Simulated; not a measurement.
## Al9C: 6 runs along one coordinate

System: Al9C (slab, 10 atoms in the cell).
Method: DFT PBE, scalar-relativistic, plane waves, PAW, PAW set soft_1, spin-polarised.

The 6 runs differ only in the geometry, by a shift of atoms along one path in a fixed cell. The shift s is measured from run 4: C10 moves along the Cartesian direction (0.00, 0.00, 1.00). The structure derives from a Materials Project entry.

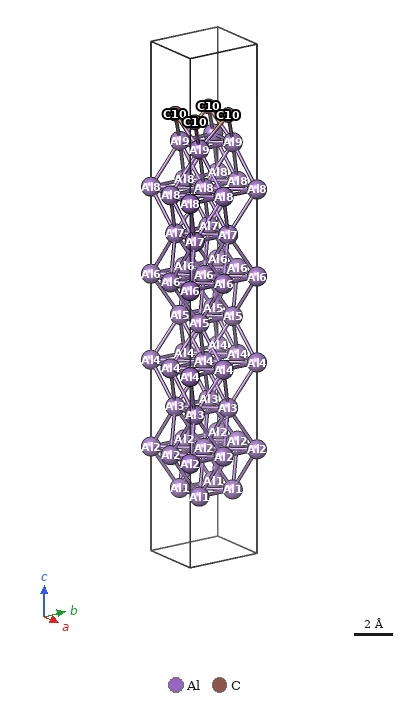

Figure 1. The structure of run 4 (ball-and-stick view of the 2 × 2 repeat of the cell, with the vacuum cut short, seen slightly off an axis; atoms are numbered from 1 in the order of the input). An atom can appear more than once, as a periodic image.

## Input of run 4
```yaml
crystal:
  lattice:
    - [2.8535431553, 0.0, 0.0]
    - [-1.4267715776, 2.4712408633, 0.0]
    - [0.0, 0.0, 35.7605581613]
  atoms:
    - { symbol: Al, position: [0.3333333333, 0.6666666667, 0.1118550774] }
    - { symbol: Al, position: [0.0, 0.0, 0.1774403133] }
    - { symbol: Al, position: [0.6666666667, 0.3333333333, 0.2430255492] }
    - { symbol: Al, position: [0.0, 0.0, 0.3086107852] }
    - { symbol: Al, position: [0.3333333333, 0.6666666667, 0.3736276285] }
    - { symbol: Al, position: [0.0, 0.0, 0.4386134276] }
    - { symbol: Al, position: [0.6666666667, 0.3333333333, 0.5047341701] }
    - { symbol: Al, position: [0.0, 0.0, 0.5701287275] }
    - { symbol: Al, position: [0.3333333333, 0.6666666667, 0.6364709985] }
    - { symbol: C, position: [0.6666666667, 0.3333333333, 0.6856872326], spin: 2.0 }
basis:
  ecutwfc: 420
kpoints:
  mp_grid: { grid: [9, 9, 1] }
hamiltonian:
  xc: pbe
  pseudopotentials: { kind: paw, paw: { folder: soft_1 } }
scf:
  occupations: { method: gaussian, width: 0.1 }
output:
  forces: true
  eigenvalues: true
  populations: true
magnetization:
  spin_polarized: true
efield:
  axis: 3
  dipole_correction: true
  ramp_width: 0.04
```

Command:
```bash
dft run input.yaml --threads 1 --pin off --max-ram 3072MiB --backend cpu --events-out ev --progress --plain --runs-dir out
```

Run 3 differs from it as follows:
```diff
-    - { symbol: C, position: [0.6666666667, 0.3333333333, 0.6856872326], spin: 2.0 }
+    - { symbol: C, position: [0.6666666667, 0.3333333333, 0.6753406379], spin: 2.0 }
```

## Results, with one run withheld

| run | shift s of C10 (Å) | free energy per atom, from the lowest run given (meV) | force along the path (eV/Å) |
| --- | --- | --- | --- |
| 1 | −1.1100 | 49.04 | 2.143 |
| 2 | −0.7400 | 0.00 | 0.429 |
| 3 | −0.3700 | ? | ? |
| 4 | 0.0000 | 81.14 | −1.971 |
| 5 | 0.7700 | 230.87 | −1.427 |
| 6 | 1.9700 | 313.26 | −0.242 |

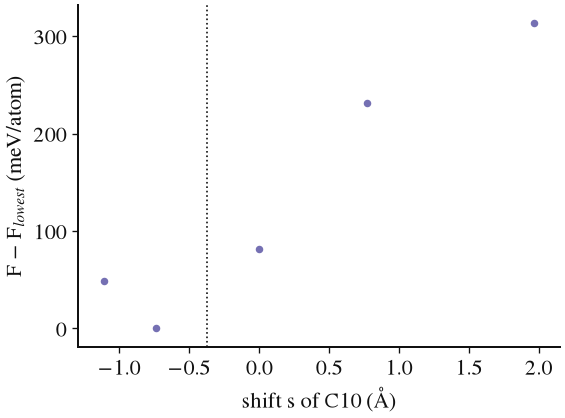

Figure 2. Free energy per atom of the runs given; the dotted line marks run 3.

Fit the runs given and predict run 3.

A cubic polynomial in the coordinate, fitted to the 5 runs given, misses them by at most 6.88 meV per atom. With x = s − 0.1780, it reads F = 108.95 + 201.29 x + 48.362 x² − 54.234 x³ (meV per atom). At run 3 it gives 22.09 meV per atom, and the run itself gives 21.57. The slope of the fit gives a force −dF/ds of −0.994 eV/Å along the path (summed over the atoms that move), and the printed forces give −1.187 eV/Å. The fit has its minimum at s = −0.6761 Å. The fit misses that run by 0.52 meV per atom.

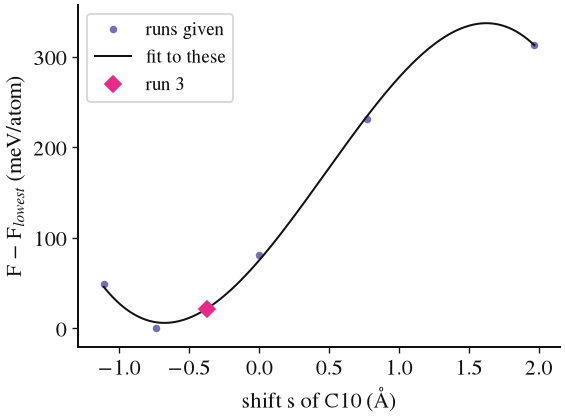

Figure 3. The fit and the withheld run.

## Output, shortened to warnings, some set-up lines, iterations and results (run 3)
```
WARN: the starting moments were not kept: the SCF closed with an absolute magnetisation of 1.3e-5 μB, where they sum to 2 μB in size (1 site). That is at most 0.1 of that sum. Measured as dr2_m measures the in/out step, that magnetisation stands 3.2e-11 eV from none, at or under the dr2_threshold of 1.0e-7 eV: it is no larger than a step whose dr2_m would equal this threshold. The system may hold …
Basis set: ecut = 420 eV, 4955 PW (Γ), exchange–correlation on 40×40×480 points (8 copies of the dense FFT grid, shifted against one another)
Symmetry: 6 space group operations
k-points: 12 of 81 (time reversal used)
Initial density: superposition of atomic densities (neutral atoms: chi_scale 0, normalization atom)
[...]
SCF iter   1: F=—  HF=-5084.928035 eV  |F-HF|=—  |Δ(HF+E_count)|=         —  Δρ=2.44e-2 (↑1.45e-2 ↓2.44e-2)  dr2=6.53e1  dr2_m=1.21e-1  M=1.202 μB ∫|m|=1.356 μB  β_m=0.30  …
SCF iter   2: F=—  HF=-5084.380794 eV  |F-HF|=—  |Δ(HF+E_count)|=   5.47e-1  Δρ=1.88e-2 (↑1.10e-2 ↓1.88e-2)  dr2=4.05e1  dr2_m=6.28e-2  M=1.058 μB ∫|m|=1.235 μB  β_m=0.30  …
SCF iter   3: F=—  HF=-5083.912920 eV  |F-HF|=—  |Δ(HF+E_count)|=   4.68e-1  Δρ=1.18e-2 (↑1.18e-2 ↓7.28e-3)  dr2=8.28e0  dr2_m=1.64e-1  M=0.685 μB ∫|m|=0.884 μB  β_m=0.30  …
SCF iter   4: F=—  HF=-5083.989745 eV  |F-HF|=—  |Δ(HF+E_count)|=   7.68e-2  Δρ=1.13e-2 (↑4.09e-3 ↓1.13e-2)  dr2=1.02e1  dr2_m=5.79e-2  M=0.701 μB ∫|m|=0.923 μB  β_m=0.30  …
SCF iter   5: F=—  HF=-5083.833452 eV  |F-HF|=—  |Δ(HF+E_count)|=   1.56e-1  Δρ=6.15e-3 (↑6.09e-3 ↓6.15e-3)  dr2=4.71e-2  dr2_m=8.39e-2  M=0.518 μB ∫|m|=0.718 μB  β_m=0.30  …
[... 15 lines ...]
SCF iter  21: F=—  HF=-5083.967187 eV  |F-HF|=—  |Δ(HF+E_count)|=   1.05e-8  Δρ=1.39e-6 (↑1.39e-6 ↓1.10e-6)  dr2=1.47e-7  dr2_m=7.96e-10  M=-0.000 μB ∫|m|=0.000 μB  β_m=0.83  …
SCF iter  22: F=—  HF=-5083.967187 eV  |F-HF|=—  |Δ(HF+E_count)|=   8.53e-9  Δρ=6.30e-7 (↑2.23e-7 ↓6.30e-7)  dr2=6.07e-9  dr2_m=3.30e-10  M=-0.000 μB ∫|m|=0.000 μB  β_m=0.74  …
SCF iter  23: F=—  HF=-5083.967187 eV  |F-HF|=—  |Δ(HF+E_count)|=  5.53e-10  Δρ=2.66e-7 (↑1.69e-7 ↓2.66e-7)  dr2=7.70e-10  dr2_m=7.62e-11  M=-0.000 μB ∫|m|=0.000 μB  β_m=0.87 …
SCF iter  24: F=-5083.967188 eV  HF=-5083.967187 eV  |F-HF|=1.36e-11  |Δ(HF+E_count)|=  4.14e-10  Δρ=7.40e-8 (↑4.87e-8 ↓7.40e-8)  dr2=3.65e-11  dr2_m=6.41e-12  M=-0.000 μB …
SCF 1 converged in 24 iterations: F = -5083.967188 eV  dr2 = 3.65e-11
WARN: the starting moments were not kept: the SCF closed with an absolute magnetisation of 1.3e-5 μB, where they sum to 2 μB in size (1 site). That is at most 0.1 of that sum. Measured as dr2_m measures the in/out step, that magnetisation stands 3.2e-11 eV from none, at or under the dr2_threshold …
SCF converged after 24 iterations
Magnetization: -0.0000 μB (15.5000 up, 15.5000 down)
Absolute magnetization: 0.0000 μB (∫|ρ↑−ρ↓|, with the PAW one-centre terms)
Spin contamination: 0.0000 ħ² per cell (⟨S²⟩ above its minimum at these occupations)
Per-site moments (μB) at R_I (Å): [(5.173098498613029e-7, 1.1770865515648214), (5.402087712468548e-7, 1.1770865515648214), (2.888844441731497e-7, 1.1770865515648214), (2.0578130692835863e-7, 1.1754470109040338), (9.383080271758367e-8, 1.1750733952108308), (8.042452995345768e-8, 1.1750733952108308), …
Free energy (F): -5083.967188 eV
Harris-Foulkes:  -5083.967187 eV  (|F-HF|=1.36e-11)
Internal energy: -5083.938480 eV  (E = F + TS)
E sigma→0 (E₀):  -5083.952834 eV
Entropy (-TS):   -0.028707 eV (-2.871 meV/atom)
Fermi energy:    2.779727 eV
[...]
```

The program warns: some starting moments were not kept.

Timing: 6 timed runs behind this (PBE single point; inputs of 10 atoms) took 36 to 54 s of wall time each (median 46 s), on one thread of Arm Neoverse V1. The hosts were shared with other jobs. The program was a development build.
